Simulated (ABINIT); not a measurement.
# Completion of the band sum in GW: LiF (Griceite), part 2 of 2

Can a closure trick stand in for empty bands in GW on LiF (Griceite)?

ABINIT 10.8.3.22 (patched build); PBE and many-body steps on it, plane waves. Known limits of the many-body steps: not at the basis limit.

So far. Step 4 (27 bands): The gap on the mesh goes from 9.11 eV to 13.19 eV, a correction of +4.08 eV. Step 6 (13 bands): Against G0W0 in ABINIT (6×6×6 mesh, 27 bands, screening to 152.4 eV, Godby-Needs plasmon pole), the gap moves by +0.288 eV.

### 7. Screening, 6×6×6 mesh, 13 bands, screening to 152.4 eV

This step: RPA screening on PBE, plane waves, norm-conserving pseudopotentials.

run.abi

```
acell 3*1.0 Angstrom
rprim 
  0.000000000000 2.014000000000 2.014000000000
  2.014000000000 0.000000000000 2.014000000000
  2.014000000000 2.014000000000 -0.000000000000
ntypat 2
znucl 3 9
natom 2
typat 1 2
xred 
  0.000000000000 0.000000000000 0.000000000000
  0.500000000000 0.500000000000 0.500000000000
pp_dirpath "pseudos"
pseudos "Li.upf, F.upf"
ecut 36
ngkpt 6 6 6
nshiftk 1
shiftk 0 0 0
kptopt 1
chksymbreak 0
istwfk *1
occopt 1
irdwfk 1
optdriver 3
nband 13
ecuteps 5.6
inclvkb 2
awtr 1
symchi 1
gwcomp 1
gwencomp 1.5
indata_prefix "in"
outdata_prefix "out"
tmpdata_prefix "tmp"
```

The run is started by

```console
$ abinit run.abi > log
```

Numbers of over 12 decimals in the logs are rounded to 6 here.

Log:

```text
.Version 10.8.3.22 of ABINIT. v10.8.2 released Aug 2026.

 Symmetries : space group Fm -3 m (#225); Bravais cF (face-center cubic)
[... echo of the input left out ...]
== DATASET  1 ==================================================================
-   mpi_nproc: 1, omp_nthreads: -1 (-1 if OMP is not activated)

--- !DatasetInfo
iteration_state: {dtset: 1, }
dimensions: {natom: 2, nkpt: 16, mband: 13, nsppol: 1, nspinor: 1, nspden: 1, mpw: 1158, }
cutoff_energies: {ecut:  36.0, pawecutdg:  -1.0, }
[...]
--------------------------------------------------------------------------------
[... chi0 elements left out ...]
 For q-point:  0.000010 0.000020 0.000030
  dielectric constant =   1.9292
  dielectric constant without local fields =   1.9856

  Average fulfillment of the sum rule on Im[epsilon] for q-point    1 :     91.58  [%]
[... wings left out ...]
  q-point number  2        q = ( 0.166667, 0.000000, 0.000000) [r.l.u.]
--------------------------------------------------------------------------------
[... chi0 elements left out ...]
  Average fulfillment of the sum rule on Im[epsilon] for q-point    2 :    106.94  [%]

 [... 14 further q-points ...]
```

Wall time 26 s (1 MPI rank of Arm Neoverse V1, shared host); peak memory 0.13 GiB.

Numbers from this step:

| Property | Result |
| --- | --- |
| ε∞ with local fields, on this mesh, along the program's q direction | 1.929 |
| the same without local fields | 1.986 |
| plasma frequency | 29.05 eV |
| plane waves in the screening matrix | 65 |

### 8. 13 bands, completed

This step: G0W0 on PBE, plane waves, norm-conserving pseudopotentials.

Changes to run.abi since step 7:

```diff
@@ -23,8 +23,15 @@
 irdwfk 1
-optdriver 3
+optdriver 4
 nband 13
+gwcalctyp 0
+ecutsigx 36
+symsigma 1
+nkptgw 1
+kptgw 
+  0.0000000000 0.0000000000 0.0000000000
+bdgw 
+  3 9
 ecuteps 5.6
-inclvkb 2
-awtr 1
-symchi 1
+irdscr 1
+ppmodel 1
 gwcomp 1
```

The run is started by

```console
$ abinit run.abi > log
```

Log:

```text
.Version 10.8.3.22 of ABINIT. v10.8.2 released Aug 2026.

 Symmetries : space group Fm -3 m (#225); Bravais cF (face-center cubic)
[... echo of the input left out ...]
== DATASET  1 ==================================================================
-   mpi_nproc: 1, omp_nthreads: -1 (-1 if OMP is not activated)

--- !DatasetInfo
iteration_state: {dtset: 1, }
dimensions: {natom: 2, nkpt: 16, mband: 13, nsppol: 1, nspinor: 1, nspden: 1, mpw: 1158, }
cutoff_energies: {ecut:  36.0, pawecutdg:  -1.0, }
[...]
7  23.017 -10.011  -3.078  -4.016   0.888  -0.126  -7.421   2.590  25.607
        8  23.017 -10.011  -3.078  -4.016   0.888  -0.126  -7.421   2.590  25.607
        9  23.017 -10.011  -3.078  -4.016   0.888  -0.126  -7.421   2.590  25.607

== END DATASET(S) ==============================================================
================================================================================

 -outvars: echo values of variables after computation  --------
           etotal      0.0000000000E+00
            nband          13
             nkpt          16
          spgroup         225
 [... the other variables as echoed above ...]

 Calculation completed.
```

It took 2.3 s on 1 MPI rank; peak memory 0.12 GiB.

Numbers from this step:

| Property | Result |
| --- | --- |
| G0W0 gap on the points computed | 13.52 eV |
| starting gap on the mesh | 9.114 eV |
| k of the valence top | 0, 0, 0 |
| k of the conduction bottom | 0, 0, 0 |
| least direct G0W0 gap on the computed points | 13.52 eV |

Against G0W0 in ABINIT (6×6×6 mesh, 27 bands, screening to 152.4 eV, Godby-Needs plasmon pole), the gap moves by +0.331 eV.

### 9. Screening, 6×6×6 mesh, 13 bands, screening to 152.4 eV

This step: RPA screening on PBE, plane waves, norm-conserving pseudopotentials.

Changes to run.abi since step 8:

```diff
@@ -23,17 +23,8 @@
 irdwfk 1
-optdriver 4
+optdriver 3
 nband 13
-gwcalctyp 0
-ecutsigx 36
-symsigma 1
-nkptgw 1
-kptgw 
-  0.0000000000 0.0000000000 0.0000000000
-bdgw 
-  3 9
 ecuteps 5.6
-irdscr 1
-ppmodel 1
-gwcomp 1
-gwencomp 1.5
+inclvkb 2
+awtr 1
+symchi 1
 indata_prefix "in"
```

The run is started by

```console
$ abinit run.abi > log
```

Log:

```text
.Version 10.8.3.22 of ABINIT. v10.8.2 released Aug 2026.

 Symmetries : space group Fm -3 m (#225); Bravais cF (face-center cubic)
[... echo of the input left out ...]
== DATASET  1 ==================================================================
-   mpi_nproc: 1, omp_nthreads: -1 (-1 if OMP is not activated)

--- !DatasetInfo
iteration_state: {dtset: 1, }
dimensions: {natom: 2, nkpt: 16, mband: 13, nsppol: 1, nspinor: 1, nspden: 1, mpw: 1158, }
cutoff_energies: {ecut:  36.0, pawecutdg:  -1.0, }
[...]
--------------------------------------------------------------------------------
[... chi0 elements left out ...]
 For q-point:  0.000010 0.000020 0.000030
  dielectric constant =   1.9254
  dielectric constant without local fields =   1.9856

  Average fulfillment of the sum rule on Im[epsilon] for q-point    1 :     14.25  [%]
[... wings left out ...]
  q-point number  2        q = ( 0.166667, 0.000000, 0.000000) [r.l.u.]
--------------------------------------------------------------------------------
[... chi0 elements left out ...]
  Average fulfillment of the sum rule on Im[epsilon] for q-point    2 :     42.07  [%]

 [... 14 further q-points ...]
```

Run time: 11 s. Hardware: 1 MPI rank; peak memory 0.12 GiB.

This step gave:

* ε∞ with local fields, on this mesh, along the program's q direction: 1.925
* the same without local fields: 1.986
* plasma frequency: 29.05 eV
* plane waves in the screening matrix: 65

### 10. 13 bands

This step: G0W0 on PBE, plane waves, norm-conserving pseudopotentials.

Changes to run.abi since step 9:

```diff
@@ -23,8 +23,15 @@
 irdwfk 1
-optdriver 3
+optdriver 4
 nband 13
+gwcalctyp 0
+ecutsigx 36
+symsigma 1
+nkptgw 1
+kptgw 
+  0.0000000000 0.0000000000 0.0000000000
+bdgw 
+  3 9
 ecuteps 5.6
-inclvkb 2
-awtr 1
-symchi 1
+irdscr 1
+ppmodel 1
 indata_prefix "in"
```

The run is started by

```console
$ abinit run.abi > log
```

Log:

```text
.Version 10.8.3.22 of ABINIT. v10.8.2 released Aug 2026.

 Symmetries : space group Fm -3 m (#225); Bravais cF (face-center cubic)
[... echo of the input left out ...]
== DATASET  1 ==================================================================
-   mpi_nproc: 1, omp_nthreads: -1 (-1 if OMP is not activated)

--- !DatasetInfo
iteration_state: {dtset: 1, }
dimensions: {natom: 2, nkpt: 16, mband: 13, nsppol: 1, nspinor: 1, nspden: 1, mpw: 1158, }
cutoff_energies: {ecut:  36.0, pawecutdg:  -1.0, }
[...]
7  23.017 -10.011  -3.078  -2.981   0.879  -0.138  -6.538   3.473  26.490
        8  23.017 -10.011  -3.078  -2.981   0.879  -0.138  -6.538   3.473  26.490
        9  23.017 -10.011  -3.078  -2.981   0.879  -0.138  -6.538   3.473  26.490

== END DATASET(S) ==============================================================
================================================================================

 -outvars: echo values of variables after computation  --------
           etotal      0.0000000000E+00
            nband          13
             nkpt          16
          spgroup         225
 [... the other variables as echoed above ...]

 Calculation completed.
```

The job ended after 2.3 s (1 MPI rank; peak memory 0.12 GiB).

Numbers from this step:

| Item | Value |
| --- | --- |
| G0W0 gap on the points computed | 13.48 eV |
| starting gap on the mesh | 9.114 eV |
| k of the valence top | 0, 0, 0 |
| k of the conduction bottom | 0, 0, 0 |
| least direct G0W0 gap on the computed points | 13.48 eV |

Against G0W0 in ABINIT (6×6×6 mesh, 27 bands, screening to 152.4 eV, Godby-Needs plasmon pole), the gap moves by +0.288 eV.

### 11. Screening, 6×6×6 mesh, 13 bands, screening to 152.4 eV

This step: RPA screening on PBE, plane waves, norm-conserving pseudopotentials.

Changes to run.abi since step 10:

```diff
@@ -23,15 +23,10 @@
 irdwfk 1
-optdriver 4
+optdriver 3
 nband 13
-gwcalctyp 0
-ecutsigx 36
-symsigma 1
-nkptgw 1
-kptgw 
-  0.0000000000 0.0000000000 0.0000000000
-bdgw 
-  3 9
 ecuteps 5.6
-irdscr 1
-ppmodel 1
+inclvkb 2
+awtr 1
+symchi 1
+gwcomp 1
+gwencomp 1.5
 indata_prefix "in"
```

The run is started by

```console
$ abinit run.abi > log
```

Log:

```text
.Version 10.8.3.22 of ABINIT. v10.8.2 released Aug 2026.

 Symmetries : space group Fm -3 m (#225); Bravais cF (face-center cubic)
[... echo of the input left out ...]
== DATASET  1 ==================================================================
-   mpi_nproc: 1, omp_nthreads: -1 (-1 if OMP is not activated)

--- !DatasetInfo
iteration_state: {dtset: 1, }
dimensions: {natom: 2, nkpt: 16, mband: 13, nsppol: 1, nspinor: 1, nspden: 1, mpw: 1158, }
cutoff_energies: {ecut:  36.0, pawecutdg:  -1.0, }
[...]
--------------------------------------------------------------------------------
[... chi0 elements left out ...]
 For q-point:  0.000010 0.000020 0.000030
  dielectric constant =   1.9292
  dielectric constant without local fields =   1.9856

  Average fulfillment of the sum rule on Im[epsilon] for q-point    1 :     91.58  [%]
[... wings left out ...]
  q-point number  2        q = ( 0.166667, 0.000000, 0.000000) [r.l.u.]
--------------------------------------------------------------------------------
[... chi0 elements left out ...]
  Average fulfillment of the sum rule on Im[epsilon] for q-point    2 :    106.94  [%]

 [... 14 further q-points ...]
```

Elapsed: 26 s, on 1 MPI rank; peak memory 0.13 GiB.

Numbers from this step:

```yaml
eps_infinity_with_local_fields_on_this_mesh_along_the_program_s_q_direction: 1.929
the_same_without_local_fields: 1.986
plasma_frequency: 29.05 eV
plane_waves_in_the_screening_matrix: 65
```

### 12. 13 bands, completed

This step: G0W0 on PBE, plane waves, norm-conserving pseudopotentials.

Changes to run.abi since step 11:

```diff
@@ -23,8 +23,15 @@
 irdwfk 1
-optdriver 3
+optdriver 4
 nband 13
+gwcalctyp 0
+ecutsigx 36
+symsigma 1
+nkptgw 1
+kptgw 
+  0.0000000000 0.0000000000 0.0000000000
+bdgw 
+  3 9
 ecuteps 5.6
-inclvkb 2
-awtr 1
-symchi 1
+irdscr 1
+ppmodel 1
 gwcomp 1
```

The run is started by

```console
$ abinit run.abi > log
```

Log:

```text
.Version 10.8.3.22 of ABINIT. v10.8.2 released Aug 2026.

 Symmetries : space group Fm -3 m (#225); Bravais cF (face-center cubic)
[... echo of the input left out ...]
== DATASET  1 ==================================================================
-   mpi_nproc: 1, omp_nthreads: -1 (-1 if OMP is not activated)

--- !DatasetInfo
iteration_state: {dtset: 1, }
dimensions: {natom: 2, nkpt: 16, mband: 13, nsppol: 1, nspinor: 1, nspden: 1, mpw: 1158, }
cutoff_energies: {ecut:  36.0, pawecutdg:  -1.0, }
[...]
7  23.017 -10.011  -3.078  -4.016   0.888  -0.126  -7.421   2.590  25.607
        8  23.017 -10.011  -3.078  -4.016   0.888  -0.126  -7.421   2.590  25.607
        9  23.017 -10.011  -3.078  -4.016   0.888  -0.126  -7.421   2.590  25.607

== END DATASET(S) ==============================================================
================================================================================

 -outvars: echo values of variables after computation  --------
           etotal      0.0000000000E+00
            nband          13
             nkpt          16
          spgroup         225
 [... the other variables as echoed above ...]

 Calculation completed.
```

Run time: 2.3 s. Hardware: 1 MPI rank; peak memory 0.12 GiB.

This step gave:

```yaml
g0w0_gap_on_the_points_computed: 13.52 eV
starting_gap_on_the_mesh: 9.114 eV
k_of_the_valence_top: 0, 0, 0
k_of_the_conduction_bottom: 0, 0, 0
least_direct_g0w0_gap_on_the_computed_points: 13.52 eV
```

Against G0W0 in ABINIT (6×6×6 mesh, 27 bands, screening to 152.4 eV, Godby-Needs plasmon pole), the gap moves by +0.331 eV.

### 13. Side by side

Times are wall times on 1 MPI rank of Arm Neoverse V1, shared host, good to a factor of about two. A run's time includes the screening step that it read.

```
                run   mesh  bands  screening cutoff (eV)  DFT gap (eV)  gap on the mesh (eV)  direct (eV)  ε∞ used  time
           27 bands  6×6×6     27                  152.4         9.114                13.192       13.192     1.97  29 s
           13 bands  6×6×6     13                  152.4         9.114                13.480       13.480     1.93  13 s
13 bands, completed  6×6×6     13                  152.4         9.114                13.523       13.523     1.93  28 s
           13 bands  6×6×6     13                  152.4         9.114                13.480       13.480     1.93  13 s
13 bands, completed  6×6×6     13                  152.4         9.114                13.523       13.523     1.93  28 s
```

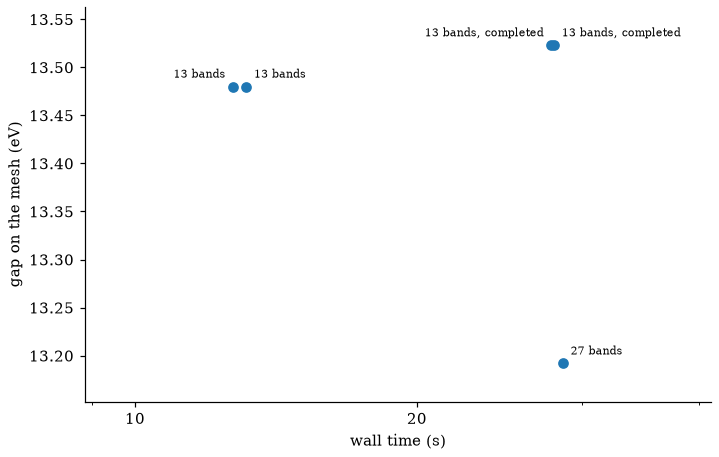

Result against wall time.

### 14. Results

* 27 bands: 13.192 eV
* 13 bands: 13.480 eV
* 13 bands, completed: 13.523 eV
* 13 bands: 13.480 eV
* 13 bands, completed: 13.523 eV

13 bands: +0.288 eV against 27 bands. 13 bands, completed: +0.331 eV against 27 bands. The row with most bands is itself short of the limit, so it is no exact reference, and agreement of a truncated run with it can be a cancellation between the edges. In the G0W0 runs levels were corrected at 1 k point alone, so a gap called «on the mesh» is the least over those, and an edge elsewhere would be missed.

[Paths, hosts, dates, memory and timing lines, banners, echoed tables and standing remarks are left out of the program output.]

[Logs are printed without paths, hosts, clocks, repeated set-up lines and the standing remarks that a program may print on its own settings, such as how far it seeks lower states.]

[Runs of the session that timed out or met a known fault of the program may be left out.]

[Hosts, paths, dates, database ids (printed as entryN), source tags and the programs' standing remarks are cut or masked in the printed files.]

[G0W0 gaps are taken among the corrected bands and points alone; a level outside them can change the order at an edge.]

[Where the unnamed code stands beside ABINIT at settings called matched, ABINIT's density can come from a denser mesh and the files from another edition; pairs whose starting gaps differed by over 0.03 eV were left out, so agreement reads better than it is.]
